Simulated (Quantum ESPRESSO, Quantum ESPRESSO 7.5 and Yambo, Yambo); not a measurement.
## How the form of the self-energy moves the gap of AgBr (Fm-3m)

Wanted: the gap of AgBr (Fm-3m) under several approximations, with cost.

Main program and level: Quantum ESPRESSO 7.5 and Yambo 5.3.0; PBE and many-body steps on it, plane waves.

The database entry behind the starting cell differs from later determinations by our own check (about 0.6 % short of the room-temperature cell), so it need not match the best structure at ambient conditions.

### Step 1. The structure

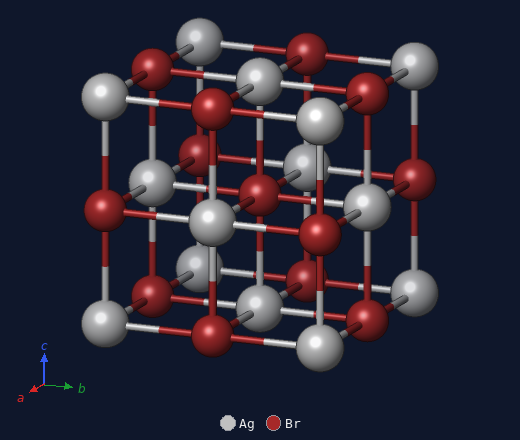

The starting structure, seen slightly off an axis (silver light grey, bromine red). This picture shows the conventional cell, with its axes. Some periodic images of atoms are drawn too.

The cell and positions come from the Crystallography Open Database and are kept as given unless a step says otherwise.

### Step 2. Empty states on the mesh, 4×4×4 mesh, 316 bands

This step: Quantum ESPRESSO 7.5; DFT, PBE, plane waves, norm-conserving pseudopotentials.

The sums over transitions need many empty states on a uniform mesh; this step solves for them.

Contents of pw.in:

```
&control
  calculation = 'nscf'
  prefix = 'x'
  outdir = 'o'
  pseudo_dir = 'pseudo'
/
&system
  ibrav = 0
  nat = 2
  ntyp = 2
  ecutwfc = 74.0
  nbnd = 316
  force_symmorphic = .true.
/
&electrons
  conv_thr = 1e-9
  electron_maxstep = 80
  diago_full_acc = .true.
  diago_thr_init = 5e-6
/
ATOMIC_SPECIES
  Ag 107.87 Ag.upf
  Br 79.904 Br.upf
CELL_PARAMETERS angstrom
  -0.0000000000 2.8701500000 2.8701500000
  2.8701500000 0.0000000000 2.8701500000
  2.8701500000 2.8701500000 0.0000000000
ATOMIC_POSITIONS crystal
  Ag 0.0000000000 0.0000000000 0.0000000000
  Br 0.5000000000 0.5000000000 0.5000000000
K_POINTS automatic
  4 4 4 0 0 0
```

Launch:

```
$ OMP_NUM_THREADS=1 mpirun -n 4 pw.x -nk 4 -in pw.in > pw.out
```

The program printed:

```text
Program PWSCF v.7.5 starts

     This program is part of the open-source Quantum ESPRESSO suite
     for quantum simulation of materials; please cite
         "P. Giannozzi et al., J. Phys.:Condens. Matter 21 395502 (2009);
         "P. Giannozzi et al., J. Phys.:Condens. Matter 29 465901 (2017);
         "P. Giannozzi et al., J. Chem. Phys. 152 154105 (2020);
     in publications or presentations arising from this work. More details at

     Atomic positions and unit cell read from directory:
     o/x.save/

     Message from routine setup:
[...]
67.7576  69.4947  69.4947  71.0535  74.0803  74.0803  75.3069  76.0115
     [... 28 further rows ...]
   194.6614 195.0688 196.2971 196.2971 196.5424 197.3470 197.3470 197.4728
   198.0389 198.0389 198.0511 198.3452

          k = 0.3536 0.0000 0.0000 (  3479 PWs)   bands (ev):

     [... further k-points ...]

     highest occupied, lowest unoccupied level (ev):     8.2447    8.9169

     XML data file, pseudopotentials, collected wavefunctions

=------------------------------------------------------------------------------=
   JOB DONE.
=------------------------------------------------------------------------------=
```

Run time: 31 s. Hardware: 4 MPI ranks of Arm Neoverse V1, shared host; peak memory 0.6 GiB; 2 min of CPU time.

Numbers from this step:

| Quantity | Value |
| --- | --- |
| gap | 0.6721 eV |
| k of the valence top | 0, 0, -0.5 |
| k of the conduction bottom | 0, 0, 0 |
| least direct gap | 2.604 eV |
| k points computed | 8 |
| lowest point of the top converged band, above the valence top | 188.1953 eV |

On this mesh the gap is 0.672 eV.

The density comes from a self-consistent run that is not shown.

### Step 3. Conversion and set-up

This step: Yambo 5.3.0; conversion and set-up on PBE, plane waves, norm-conserving pseudopotentials.

The states are converted to the many-body program's format and the q mesh is built.

Launch:

```
$ (cd o/x.save; p2y > p2y.log; mv SAVE ../..); yambo > setup.log
```

The program printed:

```text
 Yambo, version 5.3.0

 [02] CORE Variables Setup
 =========================

  [02.01] Unit cells
  ==================

  Cell kind             :  FCC
  Atoms in the cell     :  Ag  Br
  number of Ag atoms    :  1
  number of Br atoms    :  1

  List of atomic masses
  Mass of Ag    :  107.8700
  Mass of Br    :  79.90400

  List of atomic coordinates    : [cc]
  Ag1       :  0.000000  0.000000  0.000000  order 1
  Br1       :  5.423797  5.423797  5.423797  order 2

  Alat factors          :  5.423797  5.423797  5.423797 [a.u.]
  Direct lattice volume :  319.1100 [a.u.]
[...]
==========================================

 IBZ Q-points                                      :   8
 BZ  Q-points                                      :   64

 K/Q-points units:
 rlu = crystal or reduced units; cc = cartesian coordinates; iku = interal k-units

 Q [1]          [rlu]:  0.000000  0.000000  0.000000
 Q [2]          [rlu]:  0.11377E-17  0.11377E-17  0.25000
 Q [3]          [rlu]: -0.22755E-17 -0.22755E-17 -0.50000
[...]
Q [7]          [rlu]:  0.22019E-17 -0.50000     -0.50000
 Q [8]          [rlu]:  0.250000 -0.500000 -0.250000

  [03.01] X indexes
  =================

   [03.01.01] Sigma indexes
   ========================

 [06] Game Over & Game summary
```

### Step 4. G0W0, Godby-Needs plasmon pole

Now the one-shot GW correction: screening in the RPA, then the self-energy of the levels asked for.

This step: G0W0 on PBE, plane waves, norm-conserving pseudopotentials.

Contents of gw2.in:

```
HF_and_locXC
gw0
dyson
ppa
em1d
rim_cut
RandQpts= 1000000
RandGvec= 1 RL
EXXRLvcs= 74 Ry
VXCRLvcs= 296 Ry
Chimod= "HARTREE"
% BndsRnXp
 1 | 136 |
%
NGsBlkXp= 10.5 Ry
% LongDrXp
 1 | 1 | 1 |
%
% GbndRnge
 1 | 136 |
%
DysSolver= "n"
ExtendOut
PPAPntXp= 27.21138 eV
% QPkrange
 3 | 3 | 12 | 15 |
 1 | 1 | 12 | 15 |
%
```

Launch:

```
$ OMP_NUM_THREADS=1 mpirun -n 4 yambo -F gw2.in -J gw2 -C gw2 > gw2.log
```

The program printed:

```text
 Yambo, version 5.3.0

 [02] CORE Variables Setup
 =========================

  [... cell, symmetries and grids as in the set-up ...]

  [02.05] Energies & Occupations
  ==============================

  [X] === General ===
  [X] Electronic Temperature                        :  0.000000  0.000000 [eV K]
  [X] Bosonic    Temperature                        :  0.000000  0.000000 [eV K]
  [X] Finite Temperature mode                       : no
  [X] El. density                                   :  0.54983E+24 [cm-3]
  [X] Fermi Level                                   :  8.244730 [eV]

  [X] === Gaps and Widths ===
  [X] Conduction Band Min                           :  0.672137 [eV]
  [X] Valence Band Max                              :  0.000000 [eV]
  [X] Filled Bands                                  :  13
  [X] Empty Bands                                   :   14  316
  [X] Direct Gap                                    :  2.604052 [eV]
  [X] Direct Gap localized at k                     :  1
  [X] Indirect Gap                                  :  0.672137 [eV]
  [X] Indirect Gap between kpts                     :  3  1
  [X] Last valence band width                       :  2.284236 [eV]
  [X] 1st conduction band width                     :  4.310377 [eV]

 [03] Transferred momenta grid and indexing
 ==========================================

 IBZ Q-points                                      :   8
 BZ  Q-points                                      :   64

 K/Q-points units:
 rlu = crystal or reduced units; cc = cartesian coordinates; iku = interal k-units

 Q [1]          [rlu]:  0.000000  0.000000  0.000000
 Q [2]          [rlu]:  0.11377E-17  0.11377E-17  0.25000
 Q [3]          [rlu]: -0.22755E-17 -0.22755E-17 -0.50000
 Q [4]          [rlu]: -0.11010E-17  0.25000      0.25000
 Q [5]          [rlu]:  0.15016E-16  0.25000      0.50000
 Q [6]          [rlu]: -0.22755E-17  0.25000     -0.25000
 Q [7]          [rlu]:  0.22019E-17 -0.50000     -0.50000
 Q [8]          [rlu]:  0.250000 -0.500000 -0.250000

 [04] Coloumb potential Random Integration (RIM)
 ===============================================

  [04.01] RIM initialization
  ==========================

  * Diagonal components only detected *

  8 x (sBL volume)        :  0.097165 [a.u.]
  sBZ random points       :  1000000
  Points outside the sBZ  :   7968281
  RL volume               :  0.777319 [a.u.]
  Integrated volume       :  0.780413 [a.u.]

  [04.02] RIM integrals
  =====================

  Gamma point sphere radius             :  0.083391 [a.u.]
  Points outside the sphere             :   800476
  [Int_sBZ(q=0) 1/q^2]*(Vol_sBZ)^(-1/3) =:  7.776341
                                 should be <:  7.795600

  Summary of Coulomb integrals for non-metallic bands |Q|[au] RIM/Bare

  Q [1] 0.100000E-4 0.997530 * Q [2] 0.250811 1.068455
  Q [4] 0.289612 1.066792 * Q [6] 0.409573 1.029758
  Q [5] 0.480267 1.022667 * Q [3] 0.501623 1.020719
  Q [7] 0.579224 1.017590 * Q [8] 0.647592 1.014588

 [WARNING] [Xp] User bands 1-136 break level degeneracy

 [05] Dipoles
 ============

  [05.01] Setup: observables and procedures
  =========================================

 [06] Dynamic Dielectric Matrix (PPA)
 ====================================

 [WR./gw2//ndb.pp]---------------------------------------------------------------
  Brillouin Zone Q/K grids (IBZ/BZ)                :    8   64    8   64
  RL vectors                                       :   4279 [WF]
  Coulomb cutoff potential                         : none
  Electronic Temperature                           :  0.000000 [K]
  Bosonic    Temperature                           :  0.000000 [K]
  PPA    diel. fun.  energies                      : Perdew, Burke & Ernzerhof(X)+Perdew, Burke & Ernzerhof(C)
  wavefunctions                                    : Perdew, Burke & Ernzerhof(X)+Perdew, Burke & Ernzerhof(C)
  Global Gauge                                     : length
  X matrix size                                    :  181
  X band range                                     :    1  136
  X e/h energy range                               : -1.000000 -1.000000 [eV]
  X Time ordering                                  : R
  X Hxc Kernel                                     : HARTREE
  X Drude frequency                                :  0.000000  0.000000
  X poles                                          :  100.0000 [o/o]
  RL vectors in the sum                            :   4279
  [r,Vnl] included                                 : yes
  Field direction                                  :  0.577350E-5  0.577350E-5  0.577350E-5
  BZ energy Double Grid                            : no
  BZ energy DbGd points                            : 0
  BZ Q point size factor                           : -1.000000
  X Optical Averaged directions                    : none

 [07] Local Exchange-Correlation + Non-Local Fock
 ================================================

 [VXC] Plane waves :  27317
 [EXS] Plane waves :   3527

 QP @ state[ 1 ] K range:  1  1
 QP @ state[ 1 ] b range:  12  15
 QP @ state[ 2 ] K range:  3  3
 QP @ state[ 2 ] b range:  12  15

 [xc] Functional : Perdew, Burke & Ernzerhof(X)+Perdew, Burke & Ernzerhof(C)
 [xc] LIBXC used to calculate xc functional
  PP Number of Atomic Species                      :  2
  NLCC RL compoments                               :  27317
  PP Number of Atomic Species                      :  2
  NLCC RL compoments                               :  27317

 [xc] E_xc :  -16.63987 [Ha]
      E_xc :  -33.27974 [Ry]

  Local XC kind (lXC) : Perdew, Burke & Ernzerhof(X)+Perdew, Burke & Ernzerhof(C)
  Non-Local XC kind (nlXC) : Hartree-Fock

  Corrections @ K [1] :  [eV]
 <12|nlXC|12> = -16.64842  0.21474E-16 <12|lXC|12> = -13.22152 -0.11801E-16
 <13|nlXC|13> = -16.64838  0.14495E-16 <13|lXC|13> = -13.22152 -0.18882E-15
 <14|nlXC|14> = -6.572430 -0.27635E-17 <14|lXC|14> = -10.60462  0.99809E-19
 <15|nlXC|15> = -6.577354 -0.89557E-20 <15|lXC|15> = -11.43058  0.47210E-16

  Corrections @ K [3] :  [eV]
 <12|nlXC|12> = -24.02059 -0.65125E-17 <12|lXC|12> = -19.82563  0.47205E-16
 <13|nlXC|13> = -24.02059 -0.20069E-16 <13|lXC|13> = -19.82563  0.33045E-15
 <14|nlXC|14> = -4.814695 -0.24213E-17 <14|lXC|14> = -8.807985  0.94403E-16
 <15|nlXC|15> = -7.304298 -0.26806E-18 <15|lXC|15> = -13.32792  0.76763E-16

 [08] Dyson equation: Newton solver
 ==================================

  [08.01] G0W0 (W PPA)
  ====================

  [  GW  ] Bands range     :    1  136
  [GW/PPA] G damping       :  0.100000 [eV]

  QP @ state[ 1 ] K range:  1  1
  QP @ state[ 1 ] b range:  12  15
  QP @ state[ 2 ] K range:  3  3
  QP @ state[ 2 ] b range:  12  15

   Sc/G bands                                       :    1  136
   Sc/G damping                                     :  0.100000 ev
   Sc bands terminator                              : no
   Sx RL components                                 :   3527

   QP @ state[ 1 ] K range                          :  1  1
   QP @ state[ 1 ] b range                          :  12  15
   QP @ state[ 2 ] K range                          :  3  3
   QP @ state[ 2 ] b range                          :  12  15
   GF energies kind                                 : Perdew, Burke & Ernzerhof(X)+Perdew, Burke & Ernzerhof(C)
   GF WF`s kind                                     : Perdew, Burke & Ernzerhof(X)+Perdew, Burke & Ernzerhof(C)
   Xs energies kind                                 : Perdew, Burke & Ernzerhof(X)+Perdew, Burke & Ernzerhof(C)
   Xs WF`s kind                                     : Perdew, Burke & Ernzerhof(X)+Perdew, Burke & Ernzerhof(C)

 [11] Game Over & Game summary
```

Numbers from this step:

* G0W0 gap on the points computed: 1.629 eV
* starting gap on the mesh: 0.6721 eV
* k of the valence top: 0, 0, -0.5
* k of the conduction bottom: 0, 0, 0
* least direct G0W0 gap on the computed points: 3.756 eV
* Z at the valence top: 0.8001
* Z at the conduction bottom: 0.8273

The gap on the mesh goes from 0.67 eV to 1.63 eV, a correction of +0.96 eV.

(Continued in part 2 of 2.)

[Paths, hosts, dates, memory and timing lines, banners, echoed tables and standing remarks are left out of the program output.]

[Logs are printed without paths, hosts, clocks, repeated set-up lines and the standing remarks that a program may print on its own settings, such as how far it seeks lower states.]

[Runs of the session that timed out or met a known fault of the program may be left out.]

[Hosts, paths, dates, database ids (printed as entryN), source tags and the programs' standing remarks are cut or masked in the printed files.]
